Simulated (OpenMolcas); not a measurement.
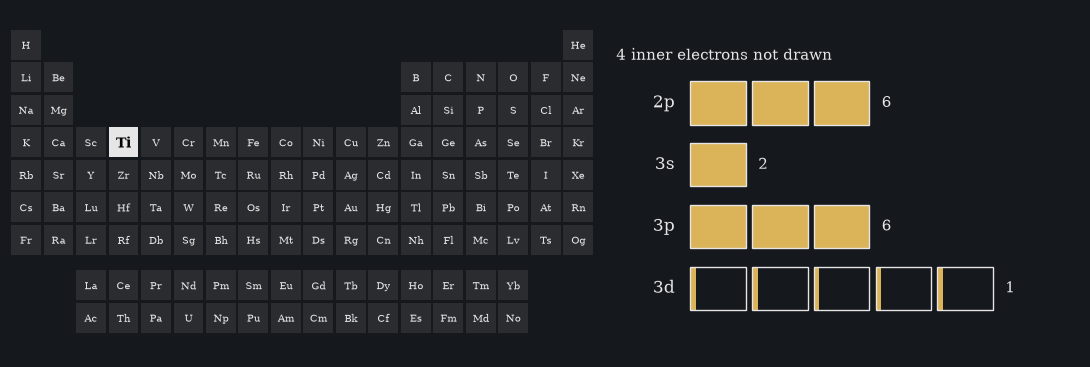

Fig. 1: Left, the place of titanium in the periodic table; right, the outer shells of the leading configuration of the lowest level: a box for each of the 2l + 1 orbitals, shaded by the share of the shell that is filled, with the electron count at the right.

Multiconfigurational calculation for Ti³⁺

System: Ti³⁺, among 4 point charges of −1.5 e at 1.96 Å, tetrahedron (Td), whose field is part of the energies.
Method: state-averaged SS-CASPT2, IPEA shift 0.25, imaginary shift 0.1 hartree, closed shells 3s 3p correlated, active space 1 electron in the shell 3d, basis ANO-RCC-VDZP, DKH2 scalar Hamiltonian, spin-orbit coupling by RASSI with atomic mean-field integrals (OpenMolcas).

## Input file
```
&GATEWAY
Coord
1

Ti 0.0 0.0 0.0
Basis=ANO-RCC-VDZP
Group=NoSym
NoMove
AngMom=0.0 0.0 0.0
AMFI
XField
4 Angstrom 0
1.131607 1.131607 1.131607 -1.500000
1.131607 -1.131607 -1.131607 -1.500000
-1.131607 1.131607 -1.131607 -1.500000
-1.131607 -1.131607 1.131607 -1.500000
&SEWARD
&RASSCF
FileOrb=start.orb
Symmetry=1
Spin=2
nActEl=1 0 0
Inactive=9
Ras2=5
CIRoot=5 5 1
SDav=5
CIMx=300
Iter=120 100
PrWF=0.3
OrbListing=Nothing
MaxOrb=0
>>> COPY $Project.JobIph JOB001
&RASSI
NrOfJobIphs=1 5
1 2 3 4 5
IphNames
JOB001
EJob
SpinOrbit
DIPRint=1.0
SOCoupling=1000.0
Subsets=2
Property=9
'ANGMOM' 1 'ANGMOM' 2 'ANGMOM' 3 'MLTPL  1' 1 'MLTPL  1' 2 'MLTPL  1' 3
'AMFI' 1 'AMFI' 2 'AMFI' 3
SOProperty=3
'ANGMOM' 1 'ANGMOM' 2 'ANGMOM' 3
>>> COPY JOB001 $Project.JobIph
&CASPT2
Multistate=5 1 2 3 4 5
NoMult
Frozen=5
IPEA=0.25
Imaginary=0.1
MaxIter=60
WThr=0.0 0.3 0.05
PrWF=0.5
NoMix
```

The file start.orb holds starting orbitals from an earlier step. A driver script formed the levels outside the program, from RASSI's spin-orbit matrix and the CASPT2 energies (for multi-state variants, the effective Hamiltonian), averaged over the components of each term or state. The log and the time are those of the CASPT2 step.

Command:
```bash
OMP_NUM_THREADS=1 MOLCAS_MEM=1689 MOLCAS_PROJECT=a pymolcas a.inp > a.log  # once for each step of the input, in one work folder
```

## The program's output (extracts)
```
--- CASPT2 ---
Orbital specifications:
      -----------------------

      Symmetry species                           1
                                                 a
      Frozen orbitals                            5
      Inactive orbitals                          4
      Active orbitals                            5
      Secondary orbitals                        20
      Deleted orbitals                           0
      Number of basis functions                 34
Type of calculation                        SS-CASPT2
      Fock operator                              state-specific
      IPEA shift                                 0.25
      Real shift                                 0.00
      Imaginary shift                            0.10
      The input orbitals will be transformed to quasi-canonical
Reference energy:        -855.9502042120
      E2 (Non-variational):      -0.2086751692
      Shift correction:          -0.0000863163
      E2 (Variational):          -0.2087614855
      Total energy:            -856.1589656975
      Residual norm:              0.0000009184
      Reference weight:           0.96075
      Contributions to the CASPT2 correlation energy
      Active & Virtual Only:          0.0000000000
      One Inactive Excited:          -0.0399483136
      Two Inactive Excited:          -0.1687268556
Reference energy:        -855.9502042120
      E2 (Non-variational):      -0.2086523494
      Shift correction:          -0.0000862606
      E2 (Variational):          -0.2087386100
      Total energy:            -856.1589428220
      Residual norm:              0.0000009116
      Reference weight:           0.96076
      Contributions to the CASPT2 correlation energy
      Active & Virtual Only:          0.0000000000
      One Inactive Excited:          -0.0399247038
      Two Inactive Excited:          -0.1687276457
::    CASPT2 Root  1     Total energy:   -856.15896570
::    CASPT2 Root  2     Total energy:   -856.15894282
::    CASPT2 Root  3     Total energy:   -856.14871792
::    CASPT2 Root  4     Total energy:   -856.14821962
::    CASPT2 Root  5     Total energy:   -856.14872143
```

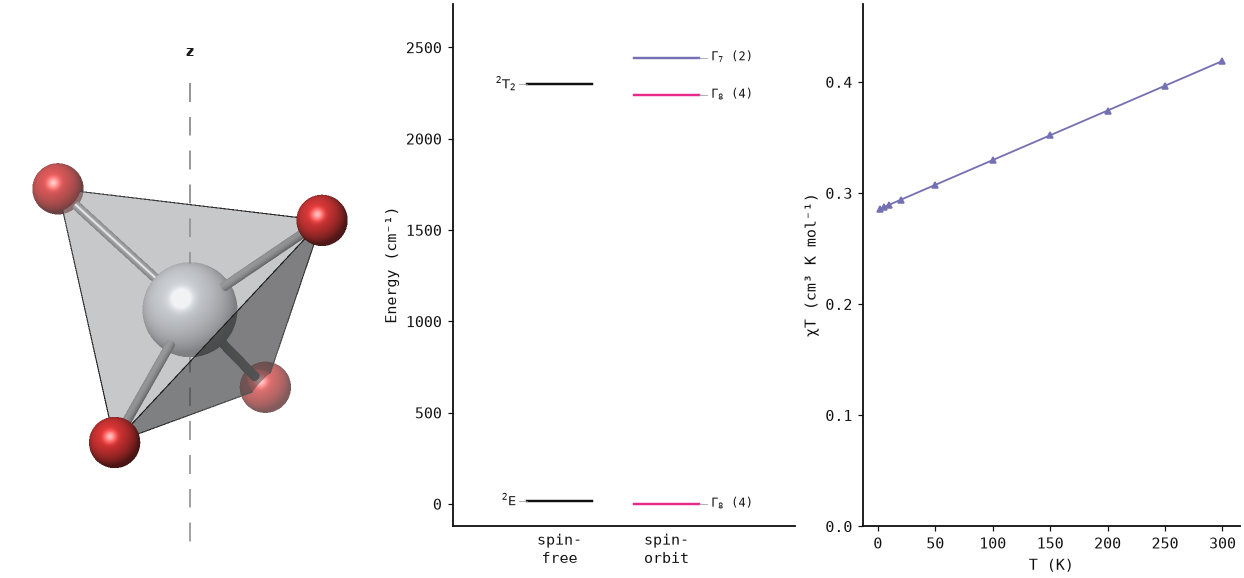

Fig. 2: Ti³⁺ (3d) among 4 point charges of −1.5 e at 1.96 Å, arranged as: tetrahedron (Td), with its levels and susceptibility. Labels give the representation in O, Td, D4 or D3 as the site allows (double group for half-integer spin) where it could be assigned and, in brackets, the degeneracy; spin-free states, where drawn, share the zero of the spin-orbit levels. Powder susceptibility by Van Vleck's formula. The ground level is Γ₈, 4-fold degenerate, 100 % from states of spin multiplicity 2. The next level lies at 2,240 cm⁻¹ (Γ₈). The lowest spin-free state is ²E, from the free-ion D term; of the same spin there follows at 2,280 cm⁻¹ (²T₂) above it. A ligand-field fit to the spin-free states gives |10Dq| = 2,280 cm⁻¹. χT is 0.286 cm³ K mol⁻¹ at 2 K and 0.419 at 300 K, an effective moment of 1.83 μB.

## Results in brief

- outcome: converged
- energy of the lowest spin-free term: −856.15895 hartree
- energy of the lowest spin-orbit level: −856.15902 hartree
- CASPT2 correlation energy: −0.2088 hartree
- largest spread among components of a term: 110.1 cm⁻¹
- lowest reference weight: 0.961
- hardware: 1 thread of Intel Xeon (Granite Rapids), 64 GiB of memory available, shared host

## Remarks

The components of ²T2, which symmetry makes degenerate, are split by 110 cm⁻¹ in CASPT2. This is an artefact; the levels of such states rest on averages and are uncertain by about as much. Caveats: point charges lack covalency, field too small at true ligand charges.

Timing: the OpenMolcas run behind this took 0.47 s of wall time on one thread of Intel Xeon 6975P-C (Granite Rapids). The machine was shared with other jobs.
